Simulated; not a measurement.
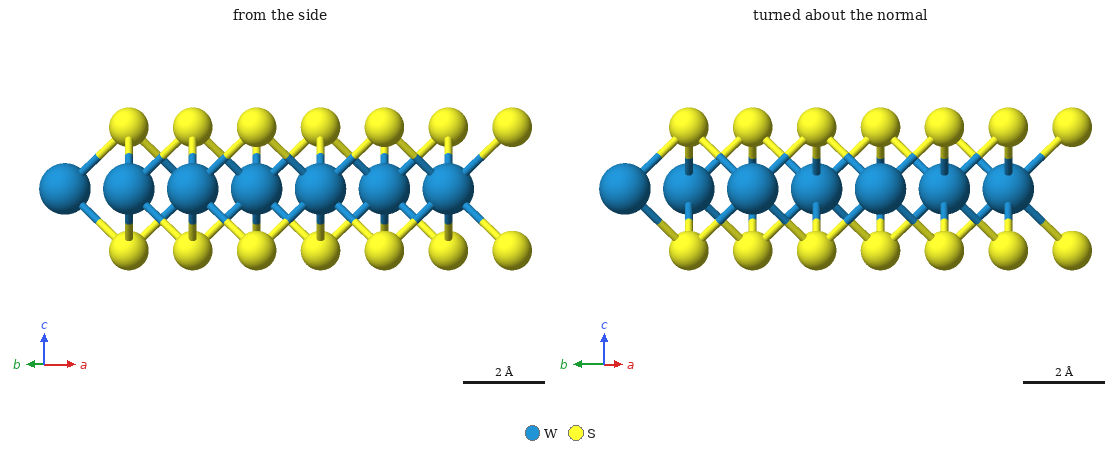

A ball-and-stick picture of a periodic sheet, seen from the side and turned about the normal. The surface normal points up in side views; the vacuum is left out. 3×3 cells are drawn in the plane, with atoms at the edges repeated.

The cell holds 1 W, 2 S.

How is each face terminated?

Answer. The top face ends in S, the bottom face in S. The two faces are alike.

How thick is it?

Answer. About 3.1 Å from the lowest to the highest atom.

What is the stacking of atomic planes, top to bottom?

Answer. Three planes: S / W / S.

Describe the bonding.

Answer. About every W there are six S in a trigonal prismatic arrangement at about 2.4 Å. The neighbours of S are three W in a trigonal pyramidal arrangement at about 2.4 Å. Not all metal-metal contacts are counted. The bonds build WS2 layers parallel to the surface.

The structure comes from a structure listed in the Materials Project. The cell was then strained or its atoms displaced on purpose. It was run through an electronic-structure code as a DFT input.

Cost: the r2SCAN single point behind this (3 atoms in its input) took 15 s of wall time on one thread of Arm Neoverse V2, with a peak memory of 0.63 GiB. The host was shared with other jobs. The program was a development build.
